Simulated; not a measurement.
# Single-point calculation of Al$_{12}$P$_{10}$F$_{6}$ (charge +3)

Al$_{12}$P$_{10}$F$_{6}$ (Al12P10 zinc blende off rod), charge +3, multiplicity 2, computed with UKS r2SCAN-d3bj/6-31G.

Some settings of this run were made unusual or wrong on purpose. The geometry comes from this level: PBE-D4/def2-SVP. Figures and captions count atoms from 1; the log counts them from 0 in places.

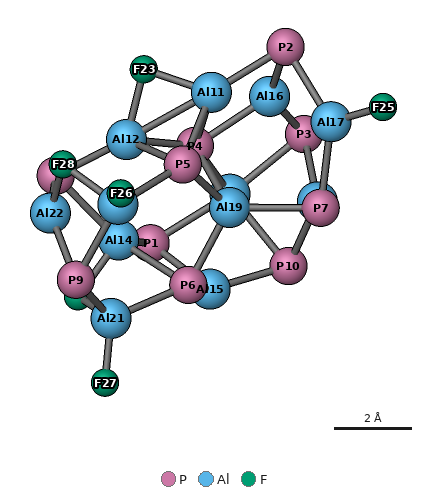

Figure 1. The structure (ball-and-stick view, seen at a tilt; atoms are numbered from 1 in the order of the input). Sticks mark near contacts.

Input:
```yaml
crystal:
  periodic: [false, false, false]
  atoms:
    - {symbol: P, position_ang: [1.018104, -3.870819, 0.000019]}
    - {symbol: P, position_ang: [-2.417763, 1.607421, -3.630277]}
    - {symbol: P, position_ang: [0.160489, -1.917841, -4.425087]}
    - {symbol: P, position_ang: [-0.970102, -1.053474, -1.190541]}
    - {symbol: P, position_ang: [-0.971187, 1.922654, 0.506647]}
    - {symbol: P, position_ang: [2.101067, -0.316639, 0.946860]}
    - {symbol: P, position_ang: [1.726950, 1.700804, -2.532481]}
    - {symbol: P, position_ang: [-1.886570, -1.910470, 2.343997]}
    - {symbol: P, position_ang: [0.477928, 1.150919, 4.296026]}
    - {symbol: P, position_ang: [3.057798, -2.183984, -2.538906]}
    - {symbol: Al, position_ang: [-2.228315, 1.208536, -1.368476]}
    - {symbol: Al, position_ang: [-2.024546, -0.262077, 0.768533]}
    - {symbol: Al, position_ang: [0.737054, -2.756874, -2.159982]}
    - {symbol: Al, position_ang: [0.385867, -2.117319, 1.455724]}
    - {symbol: Al, position_ang: [2.645854, -2.216905, -0.299393]}
    - {symbol: Al, position_ang: [-1.269027, -0.449007, -3.436393]}
    - {symbol: Al, position_ang: [-0.213855, 2.453930, -3.540615]}
    - {symbol: Al, position_ang: [1.759271, -0.478951, -3.377976]}
    - {symbol: Al, position_ang: [0.711612, 0.683497, -0.637403]}
    - {symbol: Al, position_ang: [-0.885262, 2.446467, 2.831436]}
    - {symbol: Al, position_ang: [1.946027, -0.370456, 3.280740]}
    - {symbol: Al, position_ang: [-1.252834, -0.138720, 3.625819]}
    - {symbol: F, position_ang: [-3.503695, 0.391513, -0.262293]}
    - {symbol: F, position_ang: [1.195192, -2.091855, 3.173614]}
    - {symbol: F, position_ang: [-0.057619, 3.835668, -4.486960]}
    - {symbol: F, position_ang: [-1.254911, 4.028217, 3.246255]}
    - {symbol: F, position_ang: [3.385967, -0.625076, 4.110937]}
    - {symbol: F, position_ang: [-2.373506, 1.330852, 3.300173]}
basis:
  gaussian: {orbitals: 6-31G, final_grid: {core_spheres: 8, valence_spheres: 7, degree: 23}}
total_charge: 3
magnetization: {spin_polarized: true, initial_magnetization: 1}
hamiltonian: {xc: {name: r2SCAN}, dispersion: d3bj}
scf: {omitted_lower_state_checks: [starts]}
output: {forces: true}
```

Command:
```bash
dft run in.yaml --threads 2 --pin off --events-out ev --progress --plain --max-ram 32768MiB --backend cuda --devices 0, --max-vram 18GiB
```

What the program printed:
```
Warning: the engine holds no damping parameters fitted to this dispersion correction and functional, so the run takes those fitted to r2scan beside the three-body term, which d3bj leaves out (hamiltonian.dispersion, under Limitations)
Functional definition: r2SCAN
  name "r2SCAN"
  cite "Furness, Kaplan, Ning, Perdew & Sun, J. Phys. Chem. Lett. 11, 8208 (2020) doi:10.1021/acs.jpclett.0c02405"
  cite "Furness, Kaplan, Ning, Perdew & Sun, J. Phys. Chem. Lett. 11, 9248 (2020) doi:10.1021/acs.jpclett.0c03077"
  parent r2scan
  parameter k0 = 0.174
  parameter k1 = 0.065
  parameter a1 = 4.9479
  exchange = r2scan_x(k0 = k0, k1 = k1, a1 = a1)
  correlation = r2scan_c
these checks for a lower state are left out or cut short: starts
4322 factors; their error is unknown
mean field evaluation 1: about -188268.0839 eV, gradient 9.2e1 eV
mean field evaluation 2: about -186319.0209 eV, gradient 4.5e2 eV
mean field evaluation 4: about -188147.7994 eV, gradient 1.2e2 eV
mean field evaluation 8: about -188306.0667 eV, gradient 4.2e0 eV
mean field evaluation 16: about -188306.0331 eV, gradient 2.7e-5 eV
mean field -188306.03307846 eV, -6920.1190772200 hartree, gradient 2.5e-6 eV, S^2 1.382784; 0 other end points of the search recorded, 0 dependent functions left out
the calculation of the forces begins
reference -188306.03312743 eV, -6920.1190790194 hartree; 179, 178 occupied and 161, 162 virtual orbitals, 4322 factors
Total energy: -188307.08393150 eV, -6920.1576953568 hartree
Atom 0 at     1.018104    -3.870819     0.000019 Å, force    -0.085982    -0.395585    -0.201273 eV/Å
Atom 1 at    -2.417763     1.607421    -3.630277 Å, force    -0.334376    -0.102500    -0.309135 eV/Å
Atom 2 at     0.160489    -1.917841    -4.425087 Å, force     0.142069    -0.597500    -0.628055 eV/Å
Atom 3 at    -0.970102    -1.053474    -1.190541 Å, force     0.949343    -0.779349    -0.150097 eV/Å
Atom 4 at    -0.971187     1.922654     0.506647 Å, force     0.301898    -0.281946    -0.295227 eV/Å
Atom 5 at     2.101067    -0.316639     0.946860 Å, force    -0.117228    -0.084212    -0.386837 eV/Å
Atom 6 at     1.726950     1.700804    -2.532481 Å, force     0.338755    -0.204519     0.232043 eV/Å
Atom 7 at    -1.886570    -1.910470     2.343997 Å, force     0.037789    -0.486069     0.069563 eV/Å
Atom 8 at     0.477928     1.150919     4.296026 Å, force     0.625648     0.289198    -0.142517 eV/Å
Atom 9 at     3.057798    -2.183984    -2.538906 Å, force     0.709460    -0.268490    -0.331027 eV/Å
Atom 10 at    -2.228315     1.208536    -1.368476 Å, force    -1.849092     1.448666    -0.042858 eV/Å
Atom 11 at    -2.024546    -0.262077     0.768533 Å, force    -1.456507    -0.416926     0.678042 eV/Å
Atom 12 at     0.737054    -2.756874    -2.159982 Å, force    -1.259850    -1.355584    -0.089096 eV/Å
Atom 13 at     0.385867    -2.117319     1.455724 Å, force    -0.914859    -0.590176     1.166085 eV/Å
Atom 14 at     2.645854    -2.216905    -0.299393 Å, force     1.872267    -0.034764     0.877702 eV/Å
Atom 15 at    -1.269027    -0.449007    -3.436393 Å, force    -1.220110     0.168597    -0.859042 eV/Å
Atom 16 at    -0.213855     2.453930    -3.540615 Å, force    -0.015882     1.058835    -0.644042 eV/Å
Atom 17 at     1.759271    -0.478951    -3.377976 Å, force     0.960345     0.914978    -0.937364 eV/Å
Atom 18 at     0.711612     0.683497    -0.637403 Å, force     0.735920     0.688968     0.196016 eV/Å
Atom 19 at    -0.885262     2.446467     2.831436 Å, force    -0.582265     1.540767     0.237919 eV/Å
Atom 20 at     1.946027    -0.370456     3.280740 Å, force     1.280955    -0.330638     1.108244 eV/Å
Atom 21 at    -1.252834    -0.138720     3.625819 Å, force    -1.633879    -0.899246     1.241979 eV/Å
Atom 22 at    -3.503695     0.391513    -0.262293 Å, force     0.551314    -0.127473    -0.093246 eV/Å
Atom 23 at     1.195192    -2.091855     3.173614 Å, force    -0.073930     0.261442    -0.415065 eV/Å
Atom 24 at    -0.057619     3.835668    -4.486960 Å, force     0.118962     0.395031    -0.232717 eV/Å
Atom 25 at    -1.254911     4.028217     3.246255 Å, force    -0.036446     0.467000    -0.001815 eV/Å
Atom 26 at     3.385967    -0.625076     4.110937 Å, force     0.431090    -0.027887     0.129024 eV/Å
Atom 27 at    -2.373506     1.330852     3.300173 Å, force     0.524594    -0.250617    -0.177201 eV/Å
Dipole moment:    -0.118488    -1.599193    -1.208108 e Å
Checks for a lower state left out: starts
```

What the run reported:

| quantity | value |
| --- | --- |
| outcome | converged |
| total energy | −188307.0839 eV |
| mean-field energy | −188306.0331 eV |
| dispersion energy | −1.0508 eV |
| ⟨S²⟩ | 1.383 |
| SCF solution under orbital rotations | stable |
| largest force (length of the vector) | 2.349 eV/Å |
| hardware | 2 CPU threads, shared host |
| wall time | 13 s (CPU time 17 s) |
| peak memory | 1.1 GiB |

Diagnosis:

The input was spoiled on purpose: charge. The run converged all the same; its numbers are those of the faulty input and shouldn't be used. Warnings of the run: the dispersion correction has no parameters fitted for this combination and takes those fitted for r2SCAN with other terms. ⟨S²⟩ is 1.38 against 0.75 for a pure state: the solution is spin-contaminated.

Hardware: one NVIDIA H100 GPU, with 2 threads of AMD EPYC 7R13. The machine and GPU were shared, and the program was a development build.
